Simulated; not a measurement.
# Single-point calculation, with input and output: Ta

- system: Ta (slab, 4 atoms in the cell)
- method: DFT, PBE, dispersion d3bjatm, plane waves, norm-conserving potentials, no spin polarisation

The structure derives from an entry of the Crystallography Open Database. Figures and captions count atoms from 1; the log counts them from 0 in places.

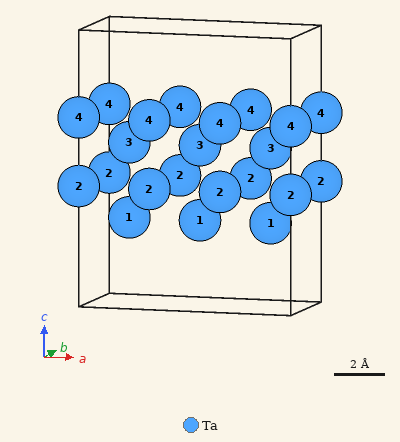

Figure 1. The structure as given in the input (spheres-only view of the 3 × 1 repeat of the cell, with the vacuum cut short, seen slightly off an axis; atoms are numbered from 1 in the order of the input).

**Input**
```yaml
crystal:
  lattice:
    - [2.9861803524, 0.0, 0.0]
    - [0.0, 4.223096754, 0.0]
    - [0.0, 0.0, 19.7920392323]
  atoms:
    - { symbol: Ta, position: [0.5, 0.5, 0.2021014587] }
    - { symbol: Ta, position: [0.0, 0.0, 0.2775403843] }
    - { symbol: Ta, position: [0.5, 0.5, 0.3568510217] }
    - { symbol: Ta, position: [0.0, 0.0, 0.4189583062] }
basis:
  ecutwfc: 420
kpoints:
  mp_grid: { grid: [9, 6, 1] }
hamiltonian:
  xc: pbe
  pseudopotentials: { kind: nc, accuracy: standard }
  dispersion: d3bjatm
scf:
  occupations: { method: tetrahedron }
output:
  forces: true
  eigenvalues: true
efield:
  axis: 3
  dipole_correction: true
  ramp_width: 0.04
```

Machine: 2 threads of Arm Neoverse V1, 24 GiB of memory available, shared host.

Launched with:
```bash
dft run input.yaml --threads 2 --pin off --max-ram 6144MiB --backend cpu --events-out ev --progress --plain --runs-dir out
```

**Output**
```
Warning: output.forces, output.stress, relax.cell or npt_langevin: where a Kohn–Sham band that disperses or a degenerate level is filled in part under the method tetrahedron, the forces or the stress that this run publishes need not agree with its energy (scf.occupations.method in the input reference, under Limitations); prefer a smearing scheme for the forces or the stress
Warning: basis.ecutwfc = 420 eV is below the records' recommended 789.130201 eV, and the density's cutoff is lower with it unless basis.ecutrho_ratio is high enough to keep the records' density cutoff: compare with a run at a higher cutoff
band count auto-derived: 33 (N_el = 52.0; filled up to band 26; 32 by the electrons, moments and atoms)
Engine: dft, aarch64-unknown-linux-gnu
Pseudopotentials: kind: nc
Pseudopotential: Ta, nc, valence charge 13, recommended cutoff 789.130201 eV (normal), Ta.nc.paw (PseudoDojo's, or run here from an input of PseudoDojo's; its table is named by hamiltonian.pseudopotentials.accuracy)
Functional definition: PBE
  parameter kappa = 0.804
  parameter beta = 0.06672455060314922
  exchange = pbe_x(kappa = kappa, mu = beta*pi^2/3)
  correlation = pbe_c(beta = beta)
Crystal: 4 atoms, lattice volume = 249.596 Å³
Basis set: ecut = 420 eV, 4845 PW (Γ), exchange–correlation on 40×60×270 points (8 copies of the dense FFT grid, shifted against one another)
Bands: 33, of which v1, the nominal top of the filled ones, is band 26 counted from 1 (25 counted from 0)
Symmetry: 4 space group operations
Space group: Pmm2 (ITA 25), of the structure as read, at distance tolerance 6.3e-5 Å
k-points: 20 of 54
Non-local potential: Ta, projectors of the file, l = 0: 2, l = 1: 2, l = 2: 2, l = 3: 2
Initial density: superposition of atomic densities (neutral atoms: chi_scale 0, normalization atom)
Initial wavefunctions: pseudopotential atomic-orbital guess
Functional: x = pbe(κ = 0.804, μ = 0.2195149727645171), c = pbe(β = 0.06672455060314922)
SCF iter   1: F=—  HF=-7082.860527 eV  |F-HF|=—  |Δ(HF+E_count)|=         —  Δρ=4.11e-2  dr2=3.12e1  ethr=3.10e-3  p=-0.000 e·Å  D=-7.15e-7 V/Å  ΔV_dip=0.00 eV  dr2_dipole=1.10e0  V_vac-E_F(+/−)=6.80/6.80 eV  ⟨swp⟩=10.4  Hψ=3638  notcnv=0
efield: sawtooth ramp at fractional position 0.7905 (placed from the atoms, in the widest stretch of the axis that holds none; the zero of the levels goes with the place), width 0.0400; the density the first Hamiltonian is built on has a dipole p = -0.000 e·Å; the dipole correction subtracts the counter field D = -7.15e-7 V/Å, which shifts the + side's vacuum level by +0.00 eV against the − side's; the planar-averaged density in the ramp window peaks in size at 7.3e-7 e/Å³
preconditioner: auto → none  [metal: no gap  n_scr=30 (ndim 8)  ℏωp=10.5 eV  f_vac=0.572  sad-step TF]
SCF iter   2: F=—  HF=-7080.638468 eV  |F-HF|=—  |Δ(HF+E_count)|=    2.22e0  Δρ=2.42e-2  dr2=6.41e0  ethr=3.10e-3  p=-0.000 e·Å  D=-1.07e-6 V/Å  ΔV_dip=0.00 eV  dr2_dipole=1.44e-1  V_vac-E_F(+/−)=6.70/6.70 eV  ⟨swp⟩=3.4  Hψ=1303  notcnv=0  defer=34  κ⁻¹=1.0e0(r=1)
SCF iter   3: F=—  HF=-7095.975559 eV  |F-HF|=—  |Δ(HF+E_count)|=    1.53e1  Δρ=9.57e-2  dr2=5.77e2  ethr=3.10e-3  p=0.380 e·Å  D=2.76e-1 V/Å  ΔV_dip=-5.46 eV  dr2_dipole=2.61e2  V_vac-E_F(+/−)=-0.86/4.60 eV  ⟨swp⟩=11.0  Hψ=3612  notcnv=0  defer=47  κ⁻¹=2.1e-2(r=2)
SCF iter   4: F=—  HF=-7081.094090 eV  |F-HF|=—  |Δ(HF+E_count)|=    1.49e1  Δρ=3.25e-2  dr2=5.95e1  ethr=3.10e-3  p=-0.243 e·Å  D=-1.76e-1 V/Å  ΔV_dip=3.49 eV  dr2_dipole=2.84e1  V_vac-E_F(+/−)=5.41/1.92 eV  ⟨swp⟩=6.3  Hψ=2113  notcnv=0  defer=29  κ⁻¹=3.2e-3(r=3)
SCF iter   5: F=—  HF=-7079.502622 eV  |F-HF|=—  |Δ(HF+E_count)|=    1.59e0  Δρ=1.06e-2  dr2=2.29e0  ethr=3.10e-3  p=-0.051 e·Å  D=-3.69e-2 V/Å  ΔV_dip=0.73 eV  dr2_dipole=7.99e-2  V_vac-E_F(+/−)=5.98/5.26 eV  ⟨swp⟩=5.3  Hψ=1497  notcnv=0  defer=28  κ⁻¹=1.7e-4(r=4)
SCF iter   6: F=—  HF=-7079.323911 eV  |F-HF|=—  |Δ(HF+E_count)|=   1.79e-1  Δρ=5.60e-3  dr2=5.47e-1  ethr=3.10e-3  p=-0.077 e·Å  D=-5.61e-2 V/Å  ΔV_dip=1.11 eV  dr2_dipole=4.44e-3  V_vac-E_F(+/−)=5.59/4.49 eV  ⟨swp⟩=2.6  Hψ=853  notcnv=0  defer=29  κ⁻¹=6.3e-5(r=5)
SCF iter   7: F=—  HF=-7079.275794 eV  |F-HF|=—  |Δ(HF+E_count)|=   4.81e-2  Δρ=3.30e-3  dr2=1.51e-1  ethr=1.05e-3  p=-0.060 e·Å  D=-4.35e-2 V/Å  ΔV_dip=0.86 eV  dr2_dipole=2.63e-4  V_vac-E_F(+/−)=5.08/4.23 eV  ⟨swp⟩=2.9  Hψ=868  notcnv=0  defer=32  κ⁻¹=1.1e-5(r=6)
SCF iter   8: F=—  HF=-7079.258016 eV  |F-HF|=—  |Δ(HF+E_count)|=   1.78e-2  Δρ=1.90e-3  dr2=3.75e-2  ethr=2.91e-4  p=-0.038 e·Å  D=-2.79e-2 V/Å  ΔV_dip=0.55 eV  dr2_dipole=3.94e-3  V_vac-E_F(+/−)=4.45/3.91 eV  ⟨swp⟩=3.2  Hψ=981  notcnv=0  defer=33  κ⁻¹=7.0e-6(r=7)
SCF iter   9: F=—  HF=-7079.255669 eV  |F-HF|=—  |Δ(HF+E_count)|=   2.35e-3  Δρ=7.83e-4  dr2=4.03e-3  ethr=7.22e-5  p=-0.032 e·Å  D=-2.33e-2 V/Å  ΔV_dip=0.46 eV  dr2_dipole=2.44e-4  V_vac-E_F(+/−)=4.17/3.71 eV  ⟨swp⟩=3.0  Hψ=950  notcnv=0  defer=33  κ⁻¹=2.0e-6(r=8)
SCF iter  10: F=—  HF=-7079.255449 eV  |F-HF|=—  |Δ(HF+E_count)|=   2.20e-4  Δρ=2.65e-4  dr2=5.49e-4  ethr=7.75e-6  p=-0.014 e·Å  D=-1.05e-2 V/Å  ΔV_dip=0.21 eV  dr2_dipole=8.53e-5  V_vac-E_F(+/−)=3.89/3.68 eV  ⟨swp⟩=3.6  Hψ=1037  notcnv=0  defer=33  κ⁻¹=2.9e-7(r=8)
SCF iter  11: F=—  HF=-7079.255448 eV  |F-HF|=—  |Δ(HF+E_count)|=   8.18e-7  Δρ=1.55e-4  dr2=1.49e-4  ethr=1.06e-6  p=-0.015 e·Å  D=-1.08e-2 V/Å  ΔV_dip=0.21 eV  dr2_dipole=9.80e-6  V_vac-E_F(+/−)=3.91/3.70 eV  ⟨swp⟩=3.2  Hψ=1035  notcnv=0  defer=34  κ⁻¹=1.5e-7(r=8)
SCF iter  12: F=—  HF=-7079.255427 eV  |F-HF|=—  |Δ(HF+E_count)|=   2.06e-5  Δρ=1.01e-4  dr2=2.21e-4  ethr=2.87e-7  p=-0.013 e·Å  D=-9.40e-3 V/Å  ΔV_dip=0.19 eV  dr2_dipole=2.74e-5  V_vac-E_F(+/−)=3.89/3.70 eV  ⟨swp⟩=3.5  Hψ=997  notcnv=0  defer=34  κ⁻¹=2.5e-7(r=8)
SCF iter  13: F=—  HF=-7079.255475 eV  |F-HF|=—  |Δ(HF+E_count)|=   4.77e-5  Δρ=1.99e-5  dr2=7.61e-6  ethr=2.87e-7  p=-0.012 e·Å  D=-8.93e-3 V/Å  ΔV_dip=0.18 eV  dr2_dipole=2.08e-6  V_vac-E_F(+/−)=3.87/3.69 eV  ⟨swp⟩=3.0  Hψ=837  notcnv=0  defer=33  κ⁻¹=1.1e-5(r=8)
SCF iter  14: F=—  HF=-7079.255383 eV  |F-HF|=—  |Δ(HF+E_count)|=   9.24e-5  Δρ=6.70e-6  dr2=9.93e-8  ethr=1.92e-10  p=-0.012 e·Å  D=-8.85e-3 V/Å  ΔV_dip=0.18 eV  dr2_dipole=5.99e-9  V_vac-E_F(+/−)=3.87/3.69 eV  ⟨swp⟩=14.2  Hψ=4525  notcnv=0  κ⁻¹=6.8e-7(r=8)
SCF iter  15: F=—  HF=-7079.255382 eV  |F-HF|=—  |Δ(HF+E_count)|=   6.63e-7  Δρ=2.68e-6  dr2=3.05e-7  ethr=1.91e-10  p=-0.012 e·Å  D=-8.84e-3 V/Å  ΔV_dip=0.17 eV  dr2_dipole=1.48e-7  V_vac-E_F(+/−)=3.87/3.69 eV  ⟨swp⟩=4.0  Hψ=1023  notcnv=0  defer=33  κ⁻¹=6.7e-7(r=8)
SCF iter  16: F=-7079.255382 eV  HF=-7079.255382 eV  |F-HF|=1.25e-7  |Δ(HF+E_count)|=   5.71e-7  Δρ=1.76e-6  dr2=9.30e-8  ethr=1.91e-10  p=-0.012 e·Å  D=-8.86e-3 V/Å  ΔV_dip=0.18 eV  dr2_dipole=4.01e-8  V_vac-E_F(+/−)=3.87/3.69 eV  ⟨swp⟩=3.6  Hψ=2614  notcnv=0
SCF 1 converged in 16 iterations: F = -7079.255382 eV  dr2 = 9.30e-8
```

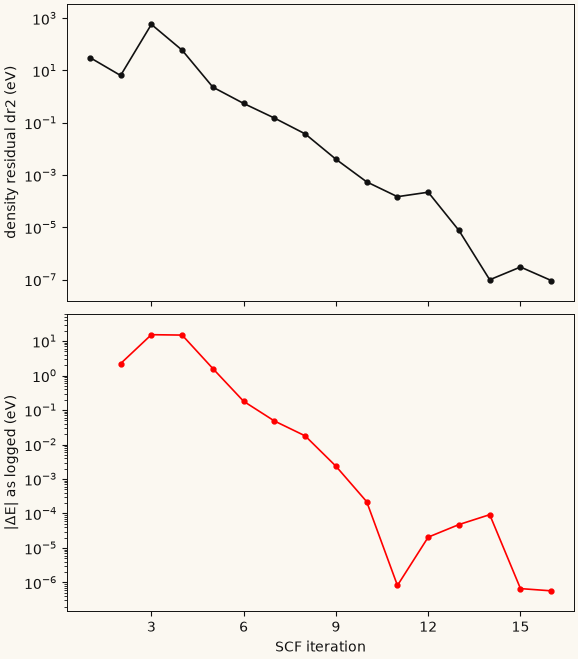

Figure 2. Convergence of the self-consistent field: density residual dr2 and size of the energy change against the SCF iteration. The residual falls unevenly and jumps up by a factor of two or more 2 times on the way down.

```
SCF converged after 16 iterations
Stability not checked: this state was not tested for a lower state beside it, because cold or Methfessel-Paxton smearing, or corrected tetrahedra, fill the levels in a way that the test cannot read (fill_not_monotonic; see scf.lower_state_search)
Free energy (F): -7079.255382 eV
Harris-Foulkes:  -7079.255382 eV  (|F-HF|=1.25e-7)
Internal energy: -7079.254684 eV  (E = F + TS)
E sigma→0 (E₀):  -7079.255382 eV
Entropy (-TS):   -0.000699 eV (-0.175 meV/atom)
Fermi energy:    2.910038 eV
Dipole field:    D = -0.008619 V/Å  (p = -0.011888 e·Å, saw-weighted, corrected)
Work function:   Φ+ = 3.8668 eV   Φ− = 3.6962 eV
Levels:          The Fermi level and band energies are counted from a zero that moves with the ramp; work functions are not
--- Per-component energies (eV) ---
  E_band       = -1257.500230
  E_kinetic    = 1848.115047
  E_local      = -35633.933849  (includes V_loc(G=0)·N_el)
  E_nonlocal   = 507.629936
  E_hartree    = 16559.146488
  E_xc         = -1602.001813
  E_vxc        = -1097.625968  (∫ρ·V_xc dr)
  E_efield     = 0.000051  (sawtooth field / dipole correction)
  E_vefield    = 0.029667  (∫n·V_field dr)
  E_ewald      = 11243.210241
  E_disp       = -1.420784  (pairwise vdW)
  E_smearing   = -0.000699  (= −TS)
  E_closure    = 0.000000  (closes the sum)
  Σ components = -7079.255382   (vs F -7079.255382, Δ=0.00e0)
--- Forces (eV/Å), atoms counted from 1 ---
  atom   1  Ta     0.00000000     0.00000000     1.74000455
  atom   2  Ta    -0.00000000     0.00000000    -1.67518990
  atom   3  Ta    -0.00000000     0.00000000    -0.05065152
  atom   4  Ta    -0.00000000     0.00000000    -0.01439302
  max |Σ_I F_I| component: 2.30e-4 eV/Å
--- Band table (eV; the first three rows and the last of 20) ---
  k-point 0: bands = ["-65.1885", "-64.9512", "-64.7914", "-64.6962", "-31.8620", "-31.8410", "-31.7137", "-31.7073", "-31.3406", "-31.3229", "-31.2572", "-31.2336", "-31.0612", "-31.0029", "-30.9122", "-30.8599", "-4.2338", "-2.0233", "-0.8772", "0.0341", "0.2834", "1.1936", "1.9367", "2.4113", "2.7206", "2.8306", "3.2862", "3.3692", "3.4569", "4.2068", "4.7828", "4.8152", "5.1914"]
  k-point 1: bands = ["-65.1879", "-64.9504", "-64.7897", "-64.6969", "-31.8978", "-31.8181", "-31.7844", "-31.6252", "-31.3474", "-31.3331", "-31.2267", "-31.2169", "-31.0418", "-31.0047", "-30.9459", "-30.8805", "-3.9113", "-1.8965", "-0.8159", "-0.2378", "0.3950", "1.3374", "1.7748", "2.3662", "2.9395", "3.1602", "3.3628", "3.4549", "3.6710", "4.0594", "4.1978", "4.7563", "4.9120"]
  k-point 2: bands = ["-65.1853", "-64.9426", "-64.7877", "-64.7026", "-31.9266", "-31.8975", "-31.7212", "-31.6023", "-31.3636", "-31.3176", "-31.1742", "-31.1480", "-31.0778", "-31.0106", "-30.9659", "-30.9303", "-3.0185", "-1.6033", "-0.9510", "-0.7395", "0.7640", "1.5943", "1.9040", "2.1199", "3.1111", "3.3972", "3.4028", "3.6099", "3.8007", "3.8040", "4.1928", "4.3308", "4.6417"]
  k-point 19: bands = ["-65.1719", "-64.9245", "-64.7747", "-64.6926", "-31.9228", "-31.9019", "-31.7782", "-31.7637", "-31.7479", "-31.6665", "-31.3875", "-31.2840", "-31.1491", "-31.1183", "-31.0592", "-31.0181", "-0.7809", "-0.7661", "0.5741", "0.9099", "1.1383", "1.1754", "1.8536", "2.2260", "2.6212", "2.7173", "3.3290", "3.7048", "4.0631", "4.1670", "4.9718", "5.0567", "5.3476"]
```

**Key numbers**

```tsv
quantity	value
outcome	converged
electrons treated	52
free energy	−7079.2554 eV
Fermi energy	2.910 eV
gap on the k-point mesh	none (metallic)
largest force (length of the vector)	1.740 eV/Å
wall time	13 s (CPU time 25 s)
peak memory	0.39 GiB
```

Settings chosen away from the usual ones: scf.occupations.width removed; scf.occupations.method set to tetrahedron (from gaussian); hamiltonian.dispersion set to d3bjatm; hamiltonian.pseudopotentials set to {"kind": "nc", "accuracy": "standard"}. These settings are looser than, or depart from, a standard set-up, so the numbers are not reference values for this system. Notes on the run: the cutoff is below the recommended one; forces and stress from tetrahedron occupations may miss the slope of the energy. Spin–orbit coupling is left out, which matters for Ta.
